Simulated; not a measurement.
**Cost against accuracy in the optics of Ca2BIN2 (model structure)**

Settings are changed, step by step, from a base run on Ca2BIN2 (model structure). The cell was made here by substitution or stacking, whether or not such a phase is known. It was built so: All Br replaced by I and Sr replaced by Ca in the R-3m structure of Sr2BBrN2.

Program: an electronic-structure code. Level of theory: DFT, PBE, plane-wave PAW, default files, scalar-relativistic, independent-particle optical response without local fields. Results are calculated unless marked as measured.

### Step 1. Starting point

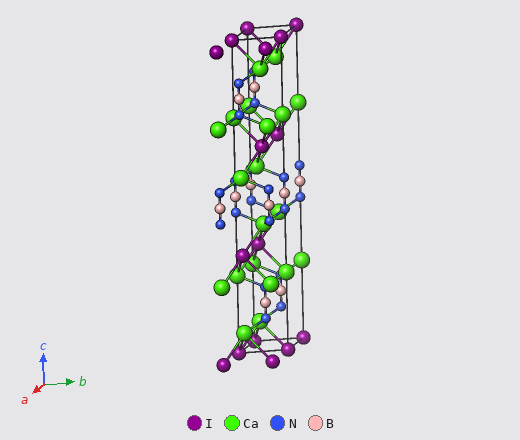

Start, viewed slightly off an axis; iodine purple, calcium green, nitrogen blue, boron pink. 2×1×1 cells are drawn. This picture shows the conventional cell, with its axes. Bonds to atoms that aren't drawn are left out. Some periodic images of atoms are drawn too.

### Step 2. Relaxation

The structure was built or cut out here, so it is relaxed before any spectrum is computed.

This step: DFT, PBE, plane-wave PAW, default files, scalar-relativistic, relaxation.

Contents of input.yaml:

```yaml
crystal:
  lattice:
    - [2.02639849, 1.16994171, 8.68913915]
    - [-2.02639849, 1.16994171, 8.68913915]
    - [0.0, -2.33988343, 8.68913915]
  atoms:
    - { symbol: I, position: [0.0, 0.0, 0.0] }
    - { symbol: Ca, position: [0.752165, 0.752165, 0.752165] }
    - { symbol: Ca, position: [0.247835, 0.247835, 0.247835] }
    - { symbol: "N", position: [0.550578, 0.550578, 0.550578] }
    - { symbol: "N", position: [0.449422, 0.449422, 0.449422] }
    - { symbol: B, position: [0.5, 0.5, 0.5] }
kpoints:
  mp_grid: { grid: [7, 7, 7] }
scf:
  occupations: { method: fermi_dirac, width: 0.05 }
hamiltonian:
  xc: pbe
  pseudopotentials: { kind: paw }
output:
  forces: true
  stress: true
relax:
  f_tol: 0.02
  max_steps: 50
  cell: {}
```

Run with:

```console
dft run input.yaml --threads 2 --pin off --max-ram 5120MiB --backend cpu --events-out ev --progress --plain --runs-dir out
```

Numbers of over 12 decimals in the logs are rounded to 6 here.

Output:

```text
[...]
cell:  # Å, volume = 122.7831 Å³
    - [1.974616, 1.140045, 9.090393]
    - [-1.974616, 1.140045, 9.090393]
    - [0, -2.280090, 9.090393]
  atoms:
    - { symbol: I, position: [0, 0, 0] }
    - { symbol: Ca, position: [0.756347, 0.756347, 0.756347] }
    - { symbol: Ca, position: [0.243653, 0.243653, 0.243653] }
    - { symbol: N, position: [0.549486, 0.549486, 0.549486] }
    - { symbol: N, position: [0.450514, 0.450514, 0.450514] }
    - { symbol: B, position: [0.5, 0.5, 0.5] }
[key lines of the parts left out:]
SCF converged after 4 iterations
Free energy (F): -12078.303890 eV
Fermi energy:    7.204907 eV
P = ⅓ Tr σ = 0.0022 GPa (0.022 kbar)
```

Elapsed: 12 s, on 2 threads of AMD EPYC 9R45, shared host; peak memory 0.57 GiB.

Step by step:

| step | energy less that of the first step (eV) | largest force component (eV/Å) | pressure (GPa) | volume (Å³) |
| --- | --- | --- | --- | --- |
| 1 | 0.0000 | 2.1473 | 0.71 | 123.60 |
| 2 | -0.1400 | 0.7286 | 1.72 | 120.76 |
| 3 | -0.2309 | 0.0295 | -0.02 | 122.67 |
| 4 | -0.2335 | 0.0280 | -0.01 | 122.67 |
| 5 | -0.2335 | 0.0032 | 0.01 | 122.74 |
| 6* | -0.2340 | 0.0075 | 0.00 | 122.74 |
| 7 | -0.2340 | 0.0016 | 0.00 | 122.78 |
| 8* | -0.2340 | 0.0016 | 0.00 | 122.78 |

Relaxation steps marked * repeat the geometry before them on a plane-wave basis chosen anew for their cell, so energy and pressure can jump there.

The run keeps the 12 symmetry operations that it works with, so distortions that break them were not tested.

| conventional cell, symmetrised | before | after | change |
| --- | --- | --- | --- |
| a (Å) | 4.053 | 3.949 | -2.6 % |
| b (Å) | 4.053 | 3.949 | -2.6 % |
| c (Å) | 26.067 | 27.271 | +4.6 % |
| volume (Å³/atom) | 20.60 | 20.46 | -0.7 % |

The atoms that moved most (Å, as changes of fractional coordinates times the final cell):

| atom | dx | dy | dz | length |
| --- | --- | --- | --- | --- |
| Ca3 | 0.000 | 0.000 | -0.114 | 0.114 |
| Ca2 | 0.000 | 0.000 | 0.114 | 0.114 |
| N4 | 0.000 | 0.000 | -0.030 | 0.030 |
| N5 | 0.000 | 0.000 | 0.030 | 0.030 |

The relaxed structure:

```cif
data_structure
_symmetry_space_group_name_H-M 'P 1'
_symmetry_Int_Tables_number 1
_cell_length_a 9.3720
_cell_length_b 9.3720
_cell_length_c 9.3720
_cell_angle_alpha 24.326
_cell_angle_beta 24.326
_cell_angle_gamma 24.326
_cell_volume 122.78
loop_
_atom_site_label
_atom_site_type_symbol
_atom_site_fract_x
_atom_site_fract_y
_atom_site_fract_z
_atom_site_occupancy
I1 I 0.00000 0.00000 0.00000 1
Ca2 Ca 0.75635 0.75635 0.75635 1
Ca3 Ca 0.24365 0.24365 0.24365 1
N4 N 0.54949 0.54949 0.54949 1
N5 N 0.45051 0.45051 0.45051 1
B6 B 0.50000 0.50000 0.50000 1
```

The relaxation ends with a largest force component of 0.0016 eV/Å and a pressure of 0.00 GPa.

### Step 3. Spectrum

The spectrum is a sum over vertical transitions between filled and empty bands at the fixed density, so many empty bands are needed.

This step: DFT, PBE, plane-wave PAW, default files, scalar-relativistic, independent-particle optical response without local fields.

Contents of input.yaml:

```yaml
crystal:
  lattice:
    - [1.9746160267, 1.1400450928, 9.0903931743]
    - [-1.9746160267, 1.1400450928, 9.0903931743]
    - [0.0, -2.2800901909, 9.0903931737]
  atoms:
    - { symbol: I, position: [0.0, 0.0, 0.0] }
    - { symbol: Ca, position: [0.7563474059, 0.7563474059, 0.7563474059] }
    - { symbol: Ca, position: [0.2436525941, 0.2436525941, 0.2436525941] }
    - { symbol: "N", position: [0.5494858724, 0.5494858724, 0.5494858724] }
    - { symbol: "N", position: [0.4505141276, 0.4505141276, 0.4505141276] }
    - { symbol: B, position: [0.5, 0.5, 0.5] }
kpoints:
  mp_grid: { grid: [7, 7, 7] }
scf:
  occupations: { method: fixed }
hamiltonian:
  xc: pbe
  pseudopotentials: { kind: paw }
output:
  optics:
    e_range: [0, 40]
    de: 0.05
    sigma: 0.1
    nscf_kmesh: { grid: [8, 8, 8] }
    bands: auto
```

Output:

```text
[...]
Crystal: 6 atoms, lattice volume = 122.783 Å³
Basis set: ecut = 420 eV, 2461 PW (Γ), FFT grids on a1−a3, a2−a3, a3
Bands: 31, of which v1, the nominal top of the filled ones, is band 25 counted from 1 (24 counted from 0)
[...]
k-points: 44 of 343
[...]
SCF 1 converged in 9 iterations: F = -12078.303875 eV  dr2 = 4.40e-12
[...]
SCF converged after 9 iterations
Free energy (F): -12078.303875 eV
[...]
Fermi energy:    5.776675 eV
[...]
(head of the table of spectra)
# eps_inf(xx yy zz) = 4.276783 4.276783 5.028400
# eps_inf_bands = all
# eps_inf_summed_bands(xx yy zz) = 4.260248 4.260248 5.014546
# eps_inf_completed(xx yy zz) = 4.276783 4.276783 5.028400
# k_sum = mesh_cells
# eps2_relative_error = 0.0013
# eps_inf_relative_error = 0.0037
# f_sum_n_eff(xx yy zz) = 40.587847 40.587847 41.577017 of n_electrons = 50.000000
# f_sum_n_eff_momentum_only(xx yy zz) = 30.321041 30.321041 30.859380
# n_bands = 114
# n_bands_set_by = photon_energy
# valid_up_to_ev = 38.064883
# evaluated_top_ev = 85.000000
# all_electron_strengths = true
# band_completion = completed
# lanczos_steps = 6
# wanted_up_to_ev = 30.807664
# change_inside_cells = 0.0001 (estimated)
```

Wall time 74 s (2 threads); peak memory 2.3 GiB.

Read-outs, printed or worked out from the files:

```
electronic dielectric constant ε∞, mean over x, y and z (by symmetry where fewer were run)                                                          : 4.527
absorption onset, first axis (α over 10⁴ cm⁻¹, or the direct gap if that lies higher)                                                               : 3.079 eV
main peak of Im epsilon, first axis                                                                                                                 : 5.540 eV
photocurrent from vertical transitions in a film 500 nm thick on a perfect mirror (two passes), AM1.5G, no front reflection, all carriers collected : 1.295 mA/cm²
least direct gap on the mesh                                                                                                                        : 2.980 eV
bands summed                                                                                                                                        : 114
spectra valid up to                                                                                                                                 : 38.06 eV
program's estimate of the k-sum error in Im epsilon                                                                                                 : 0.13 %
electrons in the f-sum                                                                                                                              : 40.59
```

The Im ε has structure finer than the step of the table below, so its rows give means over 2 eV, whole bins alone (the curve runs from 0 to 31.4 eV). Peaks (eV: height): E ∥ x or y 5.5: 8.73, 6.8: 6.83, 7.6: 6.69, 9.1: 4.29, 27.3: 2.54; E ∥ z 4.5: 11.2, 6.4: 11.1, 6.9: 10.9, 8.3: 4.99, 25.7: 2.52.

The Im ε by photon energy; means over each step:

| photon energy (eV) | E ∥ x or y | E ∥ z |
| --- | --- | --- |
| 2 | 0.00286 | 0 |
| 4 | 0.735 | 2.89 |
| 6 | 6.65 | 7.56 |
| 8 | 4.47 | 5.34 |
| 10 | 2.67 | 1.98 |
| 12 | 1.45 | 0.969 |
| 14 | 0.965 | 0.864 |
| 16 | 0.541 | 0.454 |
| 18 | 0.335 | 0.285 |
| 20 | 0.343 | 0.224 |
| 22 | 0.385 | 0.342 |
| 24 | 0.659 | 0.873 |
| 26 | 1.28 | 1.63 |
| 28 | 1.07 | 0.880 |
| 30 | 0.313 | 0.278 |

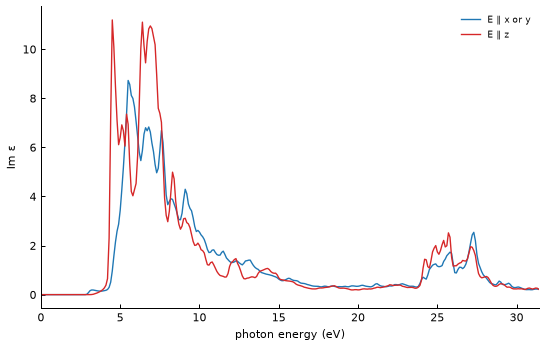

Im ε against photon energy.

### Step 4. Volume, -6 %

How does the response follow a deformation of the cell?

Edit input.yaml of step 3 so:

```diff
@@ -2,5 +2,5 @@
   lattice:
-    - [1.9746160267, 1.1400450928, 9.0903931743]
-    - [-1.9746160267, 1.1400450928, 9.0903931743]
-    - [0.0, -2.2800901909, 9.0903931737]
+    - [1.9343064298, 1.1167723362, 8.9048228763]
+    - [-1.9343064298, 1.1167723362, 8.9048228763]
+    - [0.0, -2.2335446776, 8.9048228757]
   atoms:
```

Output:

```text
[...]
Crystal: 6 atoms, lattice volume = 115.416 Å³
Basis set: ecut = 420 eV, 2285 PW (Γ), FFT grids on a1−a3, a2−a3, a3
Bands: 31, of which v1, the nominal top of the filled ones, is band 25 counted from 1 (24 counted from 0)
[...]
k-points: 44 of 343
[...]
SCF 1 converged in 9 iterations: F = -12078.197530 eV  dr2 = 6.27e-12
[...]
SCF converged after 9 iterations
Free energy (F): -12078.197530 eV
[...]
Fermi energy:    6.499842 eV
[...]
(head of the table of spectra)
# eps_inf(xx yy zz) = 4.392095 4.392095 5.095801
# eps_inf_bands = all
# eps_inf_summed_bands(xx yy zz) = 4.376054 4.376054 5.082323
# eps_inf_completed(xx yy zz) = 4.392095 4.392095 5.095801
# k_sum = mesh_cells
# eps2_relative_error = 0.0010
# eps_inf_relative_error = 0.0037
# f_sum_n_eff(xx yy zz) = 41.038536 41.038536 42.015110 of n_electrons = 50.000000
# f_sum_n_eff_momentum_only(xx yy zz) = 30.375145 30.375145 30.871769
# n_bands = 114
# n_bands_set_by = photon_energy
# valid_up_to_ev = 39.575084
# evaluated_top_ev = 86.500000
# all_electron_strengths = true
# band_completion = completed
# lanczos_steps = 6
# wanted_up_to_ev = 31.773212
# change_inside_cells = 0.0001 (estimated)
```

It took 70 s on 2 threads; peak memory 2.3 GiB; 1.8 min of CPU time.

This step gave:

- electronic dielectric constant ε∞, mean over x, y and z (by symmetry where fewer were run): 4.627
- absorption onset, first axis (α over 10⁴ cm⁻¹, or the direct gap if that lies higher): 3.169 eV
- main peak of Im epsilon, first axis: 5.700 eV
- centre of weight of the strongest loss peak in the window: 29.69 eV
- photocurrent from vertical transitions in a film 500 nm thick on a perfect mirror (two passes), AM1.5G, no front reflection, all carriers collected: 1.075 mA/cm²
- least direct gap on the mesh: 3.011 eV
- spectra valid up to: 39.58 eV
- program's estimate of the k-sum error in Im epsilon: 0.1 %
- electrons in the f-sum: 41.04

The atoms keep their fractional positions in the strained cell; they aren't relaxed.

The Im ε, E ∥ x or y has structure finer than the step of the table below, so its rows give means over 2 eV, whole bins alone (the curve runs from 0 to 31.4 eV). Peaks (eV: height): base run 5.5: 8.73, 6.8: 6.83, 7.6: 6.69, 9.1: 4.29, 27.3: 2.54; volume, -6 % 5.7: 8.68, 6.9: 7.09, 7.9: 5.97, 9.5: 4.17, 27.4: 2.43.

The runs together, line E ∥ x or y. Table of Im ε, E ∥ x or y by photon energy; means over each step:

| photon energy (eV) | base run | volume, -6 % |
| --- | --- | --- |
| 2 | 0.00286 | 0.00130 |
| 4 | 0.735 | 0.643 |
| 6 | 6.65 | 6.66 |
| 8 | 4.47 | 4.95 |
| 10 | 2.67 | 2.94 |
| 12 | 1.45 | 1.48 |
| 14 | 0.965 | 1.08 |
| 16 | 0.541 | 0.626 |
| 18 | 0.335 | 0.385 |
| 20 | 0.343 | 0.337 |
| 22 | 0.385 | 0.341 |
| 24 | 0.659 | 0.795 |
| 26 | 1.28 | 1.28 |
| 28 | 1.07 | 1.14 |
| 30 | 0.313 | 0.359 |

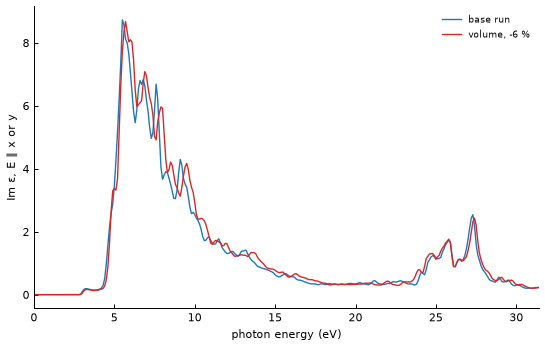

Im ε, E ∥ x or y, plotted against photon energy.

ε∞ goes from 4.53 to 4.63, the least direct gap goes from 2.98 to 3.01 eV, the onset goes from 3.08 to 3.17 eV and the main peak goes from 5.54 to 5.70 eV, at about the same cost.

### Step 5. Static response, LDA

A static field by perturbation theory: the induced potential is included, and the Born charges come with it.

This step: DFT, LDA, plane-wave PAW, default files, scalar-relativistic, static field response by perturbation theory with local fields.

Edit input.yaml of step 4 so:

```diff
@@ -2,5 +2,5 @@
   lattice:
-    - [1.9343064298, 1.1167723362, 8.9048228763]
-    - [-1.9343064298, 1.1167723362, 8.9048228763]
-    - [0.0, -2.2335446776, 8.9048228757]
+    - [1.9746160267, 1.1400450928, 9.0903931743]
+    - [-1.9746160267, 1.1400450928, 9.0903931743]
+    - [0.0, -2.2800901909, 9.0903931737]
   atoms:
@@ -17,10 +17,4 @@
 hamiltonian:
-  xc: pbe
+  xc: lda
   pseudopotentials: { kind: paw }
-output:
-  optics:
-    e_range: [0, 40]
-    de: 0.05
-    sigma: 0.1
-    nscf_kmesh: { grid: [8, 8, 8] }
-    bands: auto
+dielectric: {}
```

Output:

```text
[...]
Crystal: 6 atoms, lattice volume = 122.783 Å³
Basis set: ecut = 420 eV, 2461 PW (Γ), exchange–correlation on 128×128×128 points (8 copies of the dense FFT grid, shifted against one another)
Bands: 31, of which v1, the nominal top of the filled ones, is band 25 counted from 1 (24 counted from 0)
[...]
k-points: 100 of 343 (irreducible under 2 space group operations, time reversal used)
[...]
SCF 1 converged in 9 iterations: F = -11806.679693 eV  dr2 = 3.73e-11
[...]
DFPT response loops at Γ: preconditioner auto → Resta (q_TF=auto, 2.349 Å⁻¹)  ε∞=4.9 (no band partly filled); β = 1.00, the filter's whole step (`scf.mixing.beta` (0.50) is not read by the response loops at its default; to damp them type it under 1.00, their step now; it binds the ground state too); Broyden in place of MSR1
[...]
Bands: 26, of which v1, the nominal top of the filled ones, is band 25 counted from 1 (24 counted from 0)
k-points: 60 of 512
[...]
SCF 1 converged in 4 iterations: F = -11806.665321 eV  dr2 = 8.13e-9
[...]
SCF converged after 9 iterations
Free energy (F): -11806.679693 eV
[...]
Fermi energy:    5.494566 eV
[...]
ε∞ (high-frequency dielectric tensor):
[...]
solved inside a basis spanned on kpoints, on 8×8×8 k-points, its susceptibility summed on 12×12×12: ε∞ is read to err by 1.2e-2, Z* by 1.9e-2 e (field_mesh: kpoints solves on kpoints); Z* is corrected for what the basis lacks
```

It took 71 s on 2 threads; peak memory 1.9 GiB; 2.3 min of CPU time.

Read-outs, printed or worked out from the files:

- electronic dielectric constant ε∞, mean over x, y and z (by symmetry where fewer were run): 4.211

ε∞ with local fields:

```
4.06 0.00 0.00
0.00 4.06 0.00
0.00 0.00 4.52
```

Diagonal elements. Born, by row:

| atom | Z*xx (e) | Z*yy (e) | Z*zz (e) |
| --- | --- | --- | --- |
| I1 | -1.12 | -1.12 | -1.585 |
| Ca2 | 2.42 | 2.42 | 2.347 |
| Ca3 | 2.42 | 2.42 | 2.347 |
| N4 | -1.76 | -1.76 | -3.198 |
| N5 | -1.76 | -1.76 | -3.198 |
| B6 | -0.2 | -0.2 | 3.288 |

The principal values of the ε∞ with local fields are 4.06, 4.06 and 4.52.

### Step 6. A changed input

In this try the input is made faulty on purpose, to show what that does.

This step: DFT, PBE, plane-wave PAW, default files, scalar-relativistic, independent-particle optical response without local fields.

Edit input.yaml of step 5 so:

```diff
@@ -16,5 +16,13 @@
   occupations: { method: fixed }
+  n_extra_bands: 2
+  max_iter: 60
 hamiltonian:
-  xc: lda
+  xc: pbe
   pseudopotentials: { kind: paw }
-dielectric: {}
+output:
+  optics:
+    e_range: [0, 40]
+    de: 0.05
+    sigma: 0.1
+    nscf_kmesh: { grid: [8, 8, 8] }
+    bands: scf
```

Output:

```text
[...]
Crystal: 6 atoms, lattice volume = 122.783 Å³
Basis set: ecut = 420 eV, 2461 PW (Γ), FFT grids on a1−a3, a2−a3, a3
Bands: 27, of which v1, the nominal top of the filled ones, is band 25 counted from 1 (24 counted from 0)
Symmetry: 12 space group operations
[...]
k-points: 44 of 343
[...]
SCF iter   1: F=—  HF=-12078.302608 eV  |F-HF|=—  |Δ(HF+E_count)|=         —  Δρ=1.47e-3  dr2=3.27e-3  ethr=1.77e-3  ⟨swp⟩=6.6  Hψ=5030  notcnv=0
[...]
SCF iter   9: F=-12078.303875 eV  HF=-12078.303875 eV  |F-HF|=7.28e-12  |Δ(HF+E_count)|=  2.91e-11  Δρ=6.45e-8  dr2=5.16e-12  ethr=1.00e-12  ⟨swp⟩=4.8  Hψ=4510  notcnv=0
SCF 1 converged in 9 iterations: F = -12078.303875 eV  dr2 = 5.16e-12
[...]
NSCF: frozen V_eff on 65 k-points
[...]
SCF converged after 9 iterations
Free energy (F): -12078.303875 eV
[...]
Internal energy: -12078.303875 eV  (E = F + TS)
E sigma→0 (E₀):  -12078.303875 eV
Fermi energy:    5.776675 eV
[...]
--- Band table (eV; the first three rows and the last of 44) ---
  k-point 0: bands = [... 21 lower, 5.2751, 5.2751, 5.5609, 5.5609, 8.5411, 10.5573]
  k-point 1: bands = [... 21 lower, 4.6968, 5.2785, 5.3264, 5.3792, 9.0873, 10.3822]
  k-point 2: bands = [... 21 lower, 3.7293, 4.9893, 5.2303, 5.4798, 9.6613, 10.0050]
  k-point 43: bands = [... 21 lower, 4.6235, 5.0723, 5.2805, 5.6418, 9.2865, 10.4498]
```

Wall time 41 s (2 threads); peak memory 1.1 GiB.

In the SCF lines HF is the Harris–Foulkes energy and dr2 the Hartree energy of the density residual, in eV; the loop may stop once dr2 is under the threshold and the program's other checks hold. Hψ counts applications of the Hamiltonian.

The run finished. A setting was moved off its sound value on purpose, so it serves as a test and not as the result.

The fault put into the input: too few empty bands for the window (output.optics.bands = "scf" and scf.n_extra_bands = 2).

The base run's input doesn't have this fault.

ε∞ goes from 4.53 to 2.03, the least direct gap stays at 2.98 eV and the onset goes from 3.08 to 3.02 eV, in 56 % of the base run's time. This run lacks the estimate for the higher bands; the summed bands alone gave 4.51 in the other.

The runs together, line E ∥ x or y. Im ε, E ∥ x or y against photon energy; read off at these points:

| photon energy (eV) | sound run | this run |
| --- | --- | --- |
| 2.0 | 0 | 0 |
| 3.2 | 0.190 | 0.190 |
| 4.0 | 0.163 | - |
| 5.5 | 8.73 | - |
| 6.0 | 7.07 | - |
| 6.8 | 6.83 | - |
| 7.6 | 6.69 | - |
| 8.0 | 3.66 | - |
| 9.1 | 4.29 | - |
| 10.0 | 2.55 | - |
| 12.0 | 1.31 | - |
| 14.0 | 0.880 | - |
| 16.0 | 0.574 | - |
| 18.0 | 0.338 | - |
| 20.0 | 0.341 | - |
| 22.0 | 0.357 | - |
| 24.0 | 0.613 | - |
| 26.0 | 1.27 | - |
| 27.3 | 2.54 | - |
| 28.0 | 0.740 | - |
| 30.0 | 0.297 | - |

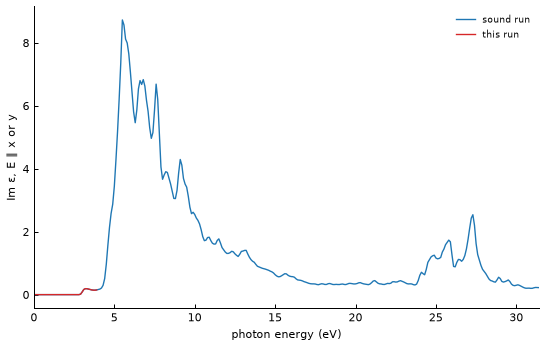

Im ε, E ∥ x or y against photon energy.

(Continued in part 2 of 2.)

[Logs are printed without paths, hosts, clocks, repeated set-up lines and the standing remarks that a program may print on its own settings, such as how far it seeks lower states.]

[Hosts, paths, dates, database ids (printed as entryN), source tags and the programs' standing remarks are cut or masked in the printed files.]
